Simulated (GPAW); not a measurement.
## SnO: changed settings of a GW run in GPAW

What do changed inputs do to GW on SnO?

Program: GPAW 26.7.0. Level of theory: LDA and many-body steps on it, plane waves. Results are calculated unless marked as measured.

## Step 1: The structure

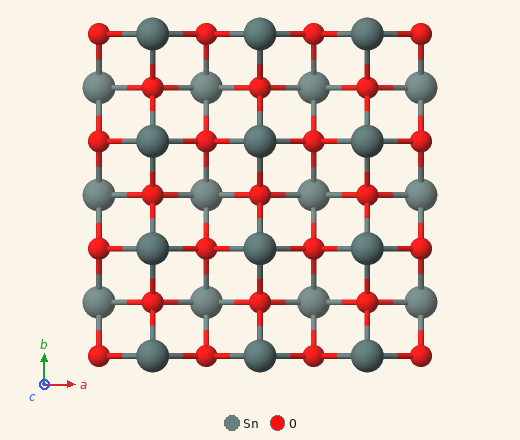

Start, viewed from above; tin teal, oxygen red. 3×3×1 cells are drawn. Some periodic images of atoms are drawn too.

The cell holds 4 atoms: 2 Sn and 2 O. Cell: a = 3.799 Å, b = 3.799 Å, c = 13.300 Å, α = 90.0°, β = 90.0°, γ = 90.0°. It derives from SnO. Vacuum lies along c.

As a file:

```cif
data_structure
_symmetry_space_group_name_H-M 'P 1'
_symmetry_Int_Tables_number 1
_cell_length_a 3.7986
_cell_length_b 3.7986
_cell_length_c 13.3000
_cell_angle_alpha 90.000
_cell_angle_beta 90.000
_cell_angle_gamma 90.000
_cell_volume 191.91
loop_
_atom_site_label
_atom_site_type_symbol
_atom_site_fract_x
_atom_site_fract_y
_atom_site_fract_z
_atom_site_occupancy
Sn1 Sn 0.50000 0.00000 0.58622 1
Sn2 Sn 0.00000 0.50000 0.41378 1
O3 O 0.00000 0.00000 0.50000 1
O4 O 0.50000 0.50000 0.50000 1
```

## Step 2: Base

This step: GPAW 26.7.0; G0W0 on LDA, plane waves, PAW.

Now the one-shot GW correction: screening in the RPA, then the self-energy of the levels asked for.

Input file run.py:

```python
import json
import numpy as np
from gpaw.mpi import world
from gpaw.response.g0w0 import G0W0

gw = G0W0('full.gpw',
    filename='gw',
    kpts=[0, 5],
    bands=(18, 22),
    ecut=24,
    nbands=51,
    truncation='2D',
    integrate_gamma='sphere',
    q0_correction=True,
    frequencies={'type': 'nonlinear', 'domega0': 0.15, 'omega2': 15.0},
    eta=0.1,
    nblocksmax=True)
gw.calculate()
res = {mode: {k: v for k, v in r.items() if k != 'sigma_eskwn'}
       for mode, r in gw.all_results.items()}

if world.rank == 0:
    with open('result.json', 'w') as f:
        json.dump(res, f, default=lambda x: x.tolist())
```

Started as:

```
$ mpirun -n 4 gpaw python run.py
```

Numbers of over 12 decimals in the logs are rounded to 6 here.

What it wrote:

```text
Using integrator: PointIntegrator
NonLinearFrequencyDescriptor(from 0.000 to 39.532 eV, 127 points)
Nonperiodic BCs:  [False False  True]
Using integrator: PointIntegrator
NonLinearFrequencyDescriptor(from 0.000 to 39.532 eV, 127 points)
Nonperiodic BCs:  [False False  True]
Applying analytical 2D correction to W:
    Evaluating Gamma point contribution to W on a 11x11x1 grid
  ___  _ _ _
 |   || | | |
 | | || | | |
 |__ ||_____|
 |___|

BZ k-points: Symmetries present (total): 8

  [... matrices ...]
100 k-points: 10 x 10 x 1 Monkhorst-Pack grid + [1/20,1/20,0.000000]
21 k-points in the irreducible part of the Brillouin zone
       k-points in crystal coordinates                weights
   0:     0.00000000    0.00000000    0.00000000          1/100
   1:     0.10000000    0.00000000    0.00000000          4/100
   2:     0.10000000    0.10000000    0.00000000          4/100
   3:     0.20000000    0.00000000    0.00000000          4/100
   4:     0.20000000    0.10000000    0.00000000          8/100
   5:     0.20000000    0.20000000    0.00000000          4/100
   6:     0.30000000    0.00000000    0.00000000          4/100
   7:     0.30000000    0.10000000    0.00000000          8/100
   8:     0.30000000    0.20000000    0.00000000          8/100
   9:     0.30000000    0.30000000    0.00000000          4/100
          ...
  20:     0.50000000    0.50000000    0.00000000          1/100

Distributing spins, k-points and bands (1 x 2 x 4) over 1 process
Number of blocks: 4

Quasi particle states:
k-points (IBZ indices): [0, 5]
Band range: (18, 22)
  [... matrices ...]
Computational parameters:
Plane wave cut-off: 24 eV
Number of bands: 51
Coulomb cutoff: 2D
Broadening: 0.1 eV

fxc modes: GW
Kernel: RPA
Using full-frequency real axis integration
Summing all q:

Calculating screened Coulomb potential
2D Coulomb truncation
NonLinearFrequencyDescriptor(from 0.000 to 39.532 eV, 127 points)
Removing empty qpoint cache files...

Calculating chi0 body with:
    Ground state adapter containing:
    Number of spins: 1
    Number of kpoints: 100
    Number of irreducible kpoints: 21
    Number of completely occupied states: 20
    Number of partially occupied states: 20
    Occupied states memory: 14.0625 M / cpu

    Linear response parametrization:
    q_c: [1.3877787807814457e-17, 1.3877787807814457e-17, 0.0]
    Number of frequency points: 127
    Planewave cutoff: 24.0
    Number of bands: 51
    Number of planewaves: 51
    Broadening (eta): 0.1
    comm.size: 4
    kncomm.size: 1
    blockcomm.size: 4

    Memory estimate of potentially large arrays:
        chi0_wGG: 1.260098 M / cpu
Integrating chi0 body.

Symmetries of q_c:
    Direct symmetries (Uq -> q): 8
    Indirect symmetries (TUq -> q): 8
In total 16 allowed symmetries.

  [... matrices ...]
21 groups of equivalent kpoints. 79.0% reduction.

Integral kind: spectral function
Integrating chi0 head and wings.

Symmetries of q_c:
    Direct symmetries (Uq -> q): 8
    Indirect symmetries (TUq -> q): 8
In total 16 allowed symmetries.

  [... matrices ...]
21 groups of equivalent kpoints. 79.0% reduction.

Integral kind: spectral function wings
515.448967s |

Calculating chi0 body with:
    Ground state adapter containing:
    Number of spins: 1
    Number of kpoints: 100
    Number of irreducible kpoints: 21
    Number of completely occupied states: 20
    Number of partially occupied states: 20
    Occupied states memory: 14.0625 M / cpu

[... the further q-points ...]

Results:
f:      Occupation numbers
eps:     KS-eigenvalues [eV]
vxc:     KS vxc [eV]
exx:     Exact exchange [eV]
sigma:   Self-energies [eV]
dsigma:  Self-energy derivatives
Z:       Renormalization factors
qp:      QP-energies [eV]

k-point 0 (0): (0.000, 0.000, 0.000)                GW
band       f     eps     vxc     exx   sigma  dsigma       Z      qp
                                                                   GW
  18   1.000  -3.645 -20.935 -25.832   4.118  -0.346   0.743  -4.225
  19   1.000  -1.680 -15.946 -18.845   2.214  -0.292   0.774  -2.210
  20   0.000   1.141 -12.401  -7.516  -2.227  -0.212   0.825   3.333
  21   0.000   1.384 -11.308  -7.316  -1.997  -0.205   0.830   3.041

k-point 1 (5): (0.200, 0.200, 0.000)                GW
band       f     eps     vxc     exx   sigma  dsigma       Z      qp
                                                                   GW
  18   1.000  -3.332 -21.344 -26.193   4.056  -0.339   0.747  -3.925
  19   1.000  -1.632 -16.256 -18.947   2.146  -0.285   0.778  -2.057
  20   0.000   2.132 -11.138  -6.590  -2.180  -0.241   0.806   4.040
  21   0.000   2.575 -12.726  -8.091  -2.203  -0.240   0.807   4.537
```

The job ended after 5 min (4 MPI ranks of Arm Neoverse V1, shared host; peak memory 3.9 GiB; 20 min of CPU time).

This step gave:

- G0W0 gap on the points computed: 5.098 eV
- least direct G0W0 gap on the computed points: 5.250 eV
- Z at the valence top: 0.7784
- Z at the conduction bottom: 0.8301
- starting gap on the mesh: 2.773 eV
- k of the valence top: 0.2, 0.2, 0
- k of the conduction bottom: 0, 0, 0

The gap on the mesh goes from 2.77 eV to 5.10 eV, a correction of +2.32 eV.

## Step 3: Bands and relbands together

Edit run.py of step 2 so:

```diff
@@ -9,4 +9,4 @@
     bands=(18, 22),
-    ecut=24,
-    nbands=51,
+    ecut=32,
+    nbands=78,
     truncation='2D',
@@ -16,3 +16,4 @@
     eta=0.1,
-    nblocksmax=True)
+    nblocksmax=True,
+    relbands=(-1, 1))
 gw.calculate()
```

Started as:

```
$ mpirun -n 4 gpaw python run.py
```

What it wrote:

```text
Using integrator: PointIntegrator
NonLinearFrequencyDescriptor(from 0.000 to 48.321 eV, 139 points)
Nonperiodic BCs:  [False False  True]
Using integrator: PointIntegrator
NonLinearFrequencyDescriptor(from 0.000 to 48.321 eV, 139 points)
Nonperiodic BCs:  [False False  True]

--- the script ended with ---
ValueError: Use bands or relbands!
```

Run time: 13 s. Hardware: 4 MPI ranks; peak memory 0.81 GiB.

The run stopped with an error after 13 s.

The program's words: ValueError: Use bands or relbands!

The fault put into this input: bands and relbands together.

## Step 4: The runs together

Times are wall times on 4 MPI ranks of Arm Neoverse V1, shared host, good to a factor of about two.

| run | mesh | bands | screening cutoff (eV) | DFT gap (eV) | gap on the mesh (eV) | direct (eV) | time |
| --- | --- | --- | --- | --- | --- | --- | --- |
| base | 10×10×1 | 51 | 24 | 2.773 | 5.098 | 5.250 | 5 min |

## Step 5: What came out

```yaml
base: 5.098 eV
known_limits: not at the basis limit; no spin-orbit coupling
```

What this shows: Bands and cutoff are finite, so the gap is not at the basis limit. The miss can reach some tenths of an eV and take either sign; the mesh is an error of its own. These stock PAW sets were not made for GW. In the G0W0 run levels were corrected at 2 k points alone, so a gap called «on the mesh» is the least over those, and an edge elsewhere would be missed. Mesh or cutoff lie under what a gap needs, so these runs test behaviour and cost; their gaps are not to be quoted. The many-body steps are scalar-relativistic: spin-orbit coupling is not in them.

[Paths, hosts, dates, memory and timing lines, banners, echoed tables and standing remarks are left out of the program output.]

[Logs are printed without paths, hosts, clocks, repeated set-up lines and the standing remarks that a program may print on its own settings, such as how far it seeks lower states.]

[Runs of the session that timed out or met a known fault of the program may be left out.]

[Hosts, paths, dates, database ids (printed as entryN), source tags and the programs' standing remarks are cut or masked in the printed files.]
